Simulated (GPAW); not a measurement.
# P K-edge XANES of P on a Si site in SiOs, part 3 of 3

Aim: near-edge spectra at the defect, next to it and farther off in P on a Si site in SiOs.

GPAW 26.7.0; X-ray absorption from dipole matrix elements to empty bands, plane-wave PAW PBE.

So far. Step 5 (Spectrum with XCH, P atom 10): Main maxima below 24 eV (height): 0.6 eV (3.25), 4.5 eV (1.96) and 9.6 eV (0.92). A K edge sees empty p states on the absorber. Step 5 (Spectrum with XCH, P atom 10): The total-energy difference is 2141.04 eV. The functional leaves an error of a few eV in such absolute values.

## (7) Spectrum with XCH, Si atom 11

The holes are 6.6 Å apart. The excited electron is kept in the cell, where it fills the lowest empty states and screens the hole. After the field has converged, empty bands are computed with the density fixed and the dipole matrix elements are summed.

The absorber has 8 Os at 2.53 to 2.56 Å, 5 Si at 2.92 to 2.95 Å and 1 P at 2.95 Å (cube and octahedron, as in bcc; 3.0 Å from the defect atom).

File xas.py:

```python
import numpy as np
from ase import Atoms
from ase.parallel import parprint, paropen
from gpaw import GPAW, PW, FermiDirac, Mixer, MixerDif, setup_paths
from gpaw.test import gen
setup_paths.insert(0, '.')
gen('Si', name='fch1s', xcname='PBE', corehole=(1, 0, 1), write_xml=True)
from gpaw.mpi import world
world.barrier()

atoms = Atoms('Os9PSi8',
    cell=[[2.937789, 0, 5.875578],
     [-5.875578, 2.937789, 0],
     [0, -5.875578, 2.937789]],
    scaled_positions=[[0.0006074, 0.0003582, 0.9995857],
     [0.4448023, 0.2218076, 0.1105034],
     [0.3329749, 0.6670811, 0.3339406],
     [0.222142, 0.1111905, 0.5554761],
     [0.8888893, 0.444444, 0.2222219],
     [0.1115249, 0.5561633, 0.7781364],
     [0.7771707, 0.8885311, 0.4448584],
     [0.6662524, 0.3327258, 0.6663085],
     [0.5556359, 0.7776983, 0.8889692],
     [0.3888887, 0.9444445, 0.7222222],
     [0.8359755, 0.1685919, 0.8338112],
     [0.7221143, 0.6112191, 0.0554478],
     [0.6130365, 0.0560334, 0.2751357],
     [0.2773, 0.391531, 0.9463697],
     [0.5004778, 0.4973578, 0.4980747],
     [0.1647413, 0.8328556, 0.1693088],
     [0.0556635, 0.27767, 0.3889967],
     [0.9418022, 0.7202968, 0.6106334]],
    magmoms=[0.0, 0.0, 0.0, 0.0, 0.0, 0.0, 0.0, 0.0, 0.0, 0.5, 0.0, 0.0, 0.0, 0.0, 0.0, 0.0, 0.0, 0.0],
    pbc=True)
atoms.calc = calc = GPAW(legacy_gpaw=True, mode=PW(400, force_complex_dtype=True), xc='PBE', setups={10: 'fch1s'},
    kpts={'size': (3, 3, 3), 'gamma': True}, occupations=FermiDirac(0.1),
    charge=-1, mixer=MixerDif(0.05, 8, 50), maxiter=150,
    convergence={'density': 0.0001, 'eigenstates': 1e-6}, txt='scf.txt')
energy = atoms.get_potential_energy() + calc.get_reference_energy()
ef = calc.get_fermi_level()
out = dict(energy=energy, fermi=ef, forces=atoms.get_forces().tolist(), magmoms=atoms.get_magnetic_moments().tolist())
parprint(f'all-electron energy {energy:.4f} eV, Fermi level {ef:.4f} eV')
ev = np.array([[calc.get_eigenvalues(k, s) for k in range(len(calc.get_ibz_k_points()))] for s in range(calc.get_number_of_spins())])
out['homo'], out['lumo'], out['counts'] = ev[ev < ef].max(), ev[ev > ef].min(), sorted(set((ev < ef).sum((0, 2)).tolist()))
out['filled'] = (ev[:, 0] < ef).sum(1).tolist()

from ase.units import Ha
from gpaw.xas import dipole_matrix_elements
nb = int(calc.get_number_of_electrons() / 2) + 153
top, nb = nb, nb + 8 + nb // 12
nscf = calc.fixed_density(kpts={'size': (4, 4, 4), 'gamma': True}, nbands=nb,
    convergence={'bands': top, 'eigenstates': 5e-3}, maxiter=60, txt='nscf.txt')
cell = atoms.cell.array
ops = [cell.T @ U.T @ np.linalg.inv(cell.T) for U in nscf.wfs.kd.symmetry.op_scc]
E = np.arange(-6, 28, 0.1)
fwhm = np.interp(E, [4, 25], [0.9, 3.5])
Y, X, zero, highest = 0, 0, 1e9, 1e9
for spin in range(nscf.get_number_of_spins()):
    wfs = nscf.wfs
    mine = wfs.bd.get_slice()  # this rank's bands
    A = dipole_matrix_elements(wfs.setups[10])
    eps = np.zeros((wfs.kd.nibzkpts, nb))
    d = np.zeros((3, A.shape[1], wfs.kd.nibzkpts, nb), complex)
    for kpt in wfs.kpt_u:
        if kpt.s == spin and 10 in kpt.P_ani:
            eps[kpt.k, mine] = kpt.eps_n * Ha
            d[:, :, kpt.k, mine] = (kpt.weight * wfs.nspins / 2) ** 0.5 * np.inner(A, kpt.P_ani[10])
    world.sum(eps)
    world.sum(d)
    T = np.einsum('amkn,bmkn->abkn', d, d.conj()).real
    T = sum(np.einsum('ai,ijkn,bj->abkn', R, T, R) for R in ops) / len(ops)
    empty = eps > ef
    zero, highest = min(zero, eps[empty].min()), min(highest, eps[:, top - 1].min())
    lines = [(eps, T, empty)] if spin == 0 else lines + [(eps, T, empty)]
for eps, T, empty in lines:
    f = np.einsum('aakn->akn', T).reshape(3, -1)
    x = eps.ravel() - zero
    w = np.interp(x, E, fwhm) / 2.35482
    g = np.exp(-0.5 * ((E[:, None] - x) / w) ** 2) / (w * (2 * np.pi) ** 0.5)
    Y = Y + (f * empty.ravel()) @ g.T
    X = X + (f * ~empty.ravel()) @ g.T
out.update(E=E.round(2).tolist(), xas=Y.tolist(), xes=X.tolist(), zero=zero, valid=highest - zero, nk=len(eps), nb=nb)
for i in range(0, len(E), 10):
    parprint(f'{E[i]:7.2f}', *(f'{v:10.3e}' for v in Y[:, i]))
import json
with paropen('out.json', 'w') as f:
    json.dump(out, f)
```

Command:

```console
> OMP_NUM_THREADS=1 mpirun -n 4 gpaw python xas.py
```

Numbers of over 12 decimals in the logs are rounded to 6 here.

The program printed:

```text
Input parameters:
  charge: -1
  convergence: {density: 0.0001,
                eigenstates: 1e-06}
  kpts: {gamma: True,
         size: (3, 3, 3)}
  maxiter: 150
  mixer: {backend: pulay,
          beta: 0.05,
          method: difference,
          nmaxold: 8,
          weight: 50}
  mode: {ecut: 400.0,
         force_complex_dtype: True,
         name: pw}
  occupations: {fixmagmom: False,
[...]
3s:      -0.832019    -0.832268
3p:      -0.528006    -0.528057
*d:                   -0.145245
*f:                   -0.019937
-------------------------------
all-electron energy -4291025.4900 eV, Fermi level 14.8265 eV
  -6.00  5.145e-61  1.260e-60  7.178e-61
  -5.00  1.275e-44  3.224e-44  1.807e-44
  -4.00  3.460e-31  8.992e-31  4.981e-31
  -3.00  1.056e-20  2.782e-20  1.542e-20
[...]
26.00  1.211e-05  1.156e-05  1.187e-05
  27.00  1.139e-05  1.094e-05  1.065e-05
[key lines of the parts left out:]
Converged after 20 iterations.
Dipole moment: (-1.642049, 0.711646, -0.009480) |e|*Ang
Free energy:   -177.676636
Fermi level: 14.82648
```

Elapsed: 5 min, on 4 MPI ranks of Intel Xeon 6975P-C (Granite Rapids), shared host; peak memory 1.1 GiB.

The Si K spectrum, Si atom 11, excited-electron core hole (neutral cell) (energy from the lowest empty level; intensity scaled to a mean of 1 over the first 20 eV):

```tsv
E (eV)	isotropic	ε ∥ x	ε ∥ y	ε ∥ z
-2.0	0.00	0.00	0.00	0.00
-0.5	0.08	0.06	0.10	0.08
1.0	1.69	1.77	1.67	1.64
2.5	1.30	1.31	1.34	1.26
4.0	1.73	1.82	1.79	1.59
5.5	2.02	2.16	2.10	1.79
7.0	0.81	0.76	0.75	0.92
8.5	0.75	0.71	0.75	0.80
10.0	1.04	0.99	1.05	1.06
11.5	0.88	0.90	0.86	0.87
13.0	0.88	0.87	0.87	0.89
14.5	0.74	0.74	0.74	0.75
16.0	0.62	0.62	0.63	0.62
17.5	0.48	0.49	0.48	0.46
19.0	0.33	0.34	0.33	0.33
20.5	0.31	0.31	0.31	0.32
22.0	0.48	0.46	0.48	0.51
23.5	0.82	0.78	0.80	0.87
25.0	1.09	1.08	1.06	1.13
26.5	1.07	1.11	1.06	1.06
```

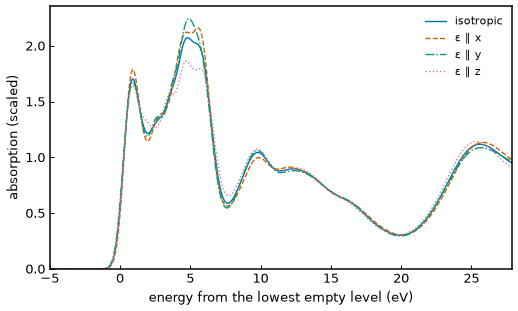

The Si K edge, Si atom 11, excited-electron core hole (neutral cell): main maxima at 0.9, 4.8 and 9.8 eV.

Main maxima below 24 eV (height): 0.9 eV (1.70), 4.8 eV (2.07) and 9.8 eV (1.04). 

The total-energy difference is 1837.36 eV. The tabulated edge of the element is 1839 eV. The functional leaves an error of a few eV in such absolute values.

## (8) Spectrum with XCH, Si atom 17

The holes are 6.6 Å apart. The excited electron is kept in the cell, where it fills the lowest empty states and screens the hole. After the field has converged, empty bands are computed with the density fixed and the dipole matrix elements are summed.

The absorber has 8 Os at 2.54 Å and 6 Si at 2.93 Å (cube and octahedron, as in bcc; 4.2 Å from the defect atom).

xas.py, as its differences from that of step 7:

```diff
@@ -34,3 +34,3 @@
     pbc=True)
-atoms.calc = calc = GPAW(legacy_gpaw=True, mode=PW(400, force_complex_dtype=True), xc='PBE', setups={10: 'fch1s'},
+atoms.calc = calc = GPAW(legacy_gpaw=True, mode=PW(400, force_complex_dtype=True), xc='PBE', setups={16: 'fch1s'},
     kpts={'size': (3, 3, 3), 'gamma': True}, occupations=FermiDirac(0.1),
@@ -60,3 +60,3 @@
     mine = wfs.bd.get_slice()  # this rank's bands
-    A = dipole_matrix_elements(wfs.setups[10])
+    A = dipole_matrix_elements(wfs.setups[16])
     eps = np.zeros((wfs.kd.nibzkpts, nb))
@@ -64,5 +64,5 @@
     for kpt in wfs.kpt_u:
-        if kpt.s == spin and 10 in kpt.P_ani:
+        if kpt.s == spin and 16 in kpt.P_ani:
             eps[kpt.k, mine] = kpt.eps_n * Ha
-            d[:, :, kpt.k, mine] = (kpt.weight * wfs.nspins / 2) ** 0.5 * np.inner(A, kpt.P_ani[10])
+            d[:, :, kpt.k, mine] = (kpt.weight * wfs.nspins / 2) ** 0.5 * np.inner(A, kpt.P_ani[16])
     world.sum(eps)
```

The program printed:

```text
Input parameters:
  charge: -1
  convergence: {density: 0.0001,
                eigenstates: 1e-06}
  kpts: {gamma: True,
         size: (3, 3, 3)}
  maxiter: 150
  mixer: {backend: pulay,
          beta: 0.05,
          method: difference,
          nmaxold: 8,
          weight: 50}
  mode: {ecut: 400.0,
         force_complex_dtype: True,
         name: pw}
  occupations: {fixmagmom: False,
[...]
3s:      -0.832019    -0.832268
3p:      -0.528006    -0.528057
*d:                   -0.145245
*f:                   -0.019937
-------------------------------
all-electron energy -4291025.4198 eV, Fermi level 14.8315 eV
  -6.00  1.922e-61  1.922e-61  1.922e-61
  -5.00  5.663e-45  5.663e-45  5.663e-45
  -4.00  1.884e-31  1.884e-31  1.884e-31
  -3.00  7.124e-21  7.123e-21  7.123e-21
[...]
26.00  1.207e-05  1.207e-05  1.207e-05
  27.00  1.126e-05  1.126e-05  1.126e-05
[key lines of the parts left out:]
Converged after 21 iterations.
Dipole moment: (-2.095738, 0.682696, -1.009679) |e|*Ang
Free energy:   -177.605514
Fermi level: 14.83154
```

Run time: 5.1 min. Hardware: 4 MPI ranks; peak memory 1.1 GiB; 20 min of CPU time.

The Si K spectrum, Si atom 17, excited-electron core hole (neutral cell) (energy from the lowest empty level; intensity scaled to a mean of 1 over the first 20 eV):

```tsv
E (eV)	intensity
-2.0	0.00
-0.5	0.06
1.0	1.75
2.5	1.23
4.0	1.87
5.5	2.14
7.0	0.78
8.5	0.72
10.0	0.99
11.5	0.86
13.0	0.87
14.5	0.74
16.0	0.61
17.5	0.48
19.0	0.34
20.5	0.31
22.0	0.47
23.5	0.80
25.0	1.10
26.5	1.09
```

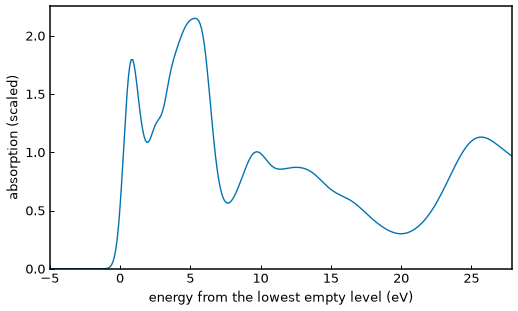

The Si K edge, Si atom 17, excited-electron core hole (neutral cell): main maxima at 0.9, 5.3 and 9.7 eV.

Main maxima below 24 eV (height): 0.9 eV (1.80), 5.3 eV (2.15) and 9.7 eV (1.00). 

The total-energy difference is 1837.43 eV.

## (9) Site by site

```tsv
atom	surroundings	onset shift (eV)	energy of the highest intensity below 16 eV
11	8 Os at 2.53 to 2.56 Å, 5 Si at 2.92 to 2.95 Å and 1 P at 2.95 Å (cube and octahedron, as in bcc; 3.0 Å from the defect atom)	+0.00	4.8
17	8 Os at 2.54 Å and 6 Si at 2.93 Å (cube and octahedron, as in bcc; 4.2 Å from the defect atom)	+0.07	5.3
```

On one energy scale, from the first site's zero:

```tsv
E (eV)	atom 11	atom 17
-2.0	0.00	0.00
-1.0	0.00	0.00
0.0	0.54	0.42
1.0	1.69	1.78
2.0	1.21	1.09
3.0	1.38	1.32
4.0	1.73	1.84
5.0	2.06	2.13
6.0	1.83	1.98
7.0	0.81	0.84
8.0	0.62	0.58
9.0	0.91	0.86
10.0	1.04	1.00
11.0	0.89	0.87
12.0	0.89	0.86
13.0	0.88	0.87
14.0	0.80	0.80
15.0	0.69	0.69
16.0	0.62	0.62
17.0	0.54	0.54
18.0	0.42	0.43
19.0	0.33	0.34
20.0	0.30	0.30
21.0	0.35	0.34
22.0	0.48	0.46
23.0	0.69	0.66
24.0	0.93	0.91
25.0	1.09	1.09
26.0	1.11	1.13
27.0	1.03	1.06
```

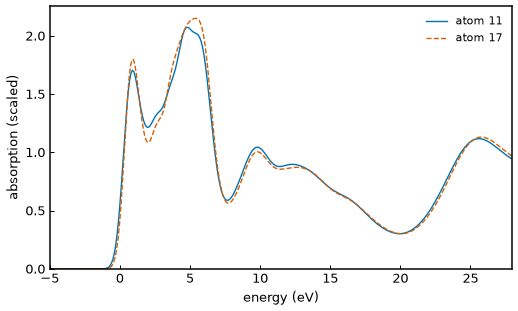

The sites' spectra.

## (10) Outcome

```
absorber and edge                                    : P K, atom 10 of the ground-state input (counted from 1)
surroundings                                         : 8 Os at 2.54 Å and 6 Si at 2.95 Å (cube and octahedron, as in bcc; the defect atom itself)
highest intensity below 16 eV                        : 0.6 eV above the zero, height 3.25
photon energy of the zero (spin-polarised hole, raw) : 2141.0 eV (uncertain by a few eV)
```

In words: The P K edge of atom 10, with 8 Os at 2.54 Å and 6 Si at 2.95 Å (cube and octahedron, as in bcc; the defect atom itself), has its highest intensity of the first 16 eV at 0.6 eV above the zero, near 2142 eV in photon energy (uncertain by a few eV), 3.2 times the mean level of the first 20 eV (Gaussian full width 0.9 eV up to 4 eV, rising linearly to 3.5 eV at 25 eV). The Si K spectra of the 2 sites differ in shape by up to 5 % r.m.s. after the best shift, and their zeros spread over 0.07 eV. The hole lies in one spin channel, while the script sums the empty states of both and takes the lower zero; where the two channels are split, this blurs and shifts the curve. The starting moments shrank to 0.00 μB or less, so this is hardly a magnetic state. In so small a cell the defects form an ordered array, and no site is far from one. The mesh is coarse (0.27 Å⁻¹ between points), so small maxima may be mesh ripples. Lifetime broadening is put in by hand, and intensities beyond about 20 eV depend on it and on the partial waves.

[Banner, clock and machine lines of the logs are left out without a mark of their own.]

[Logs are printed without paths, hosts, clocks, repeated set-up lines and the standing remarks that a program may print on its own settings, such as how far it seeks lower states.]

[Hosts, paths, dates, database ids (printed as entryN), source tags and the programs' standing remarks are cut or masked in the printed files.]

[Lists of maxima count a maximum above −3 eV only where it reaches 4 % of the highest in the window and stands out from its surroundings by 2 % of it (1.5 % where it reaches 55 %); shoulders and weaker maxima are passed over, and of the rest the first, up to two pre-edge ones and the few strongest are named.]
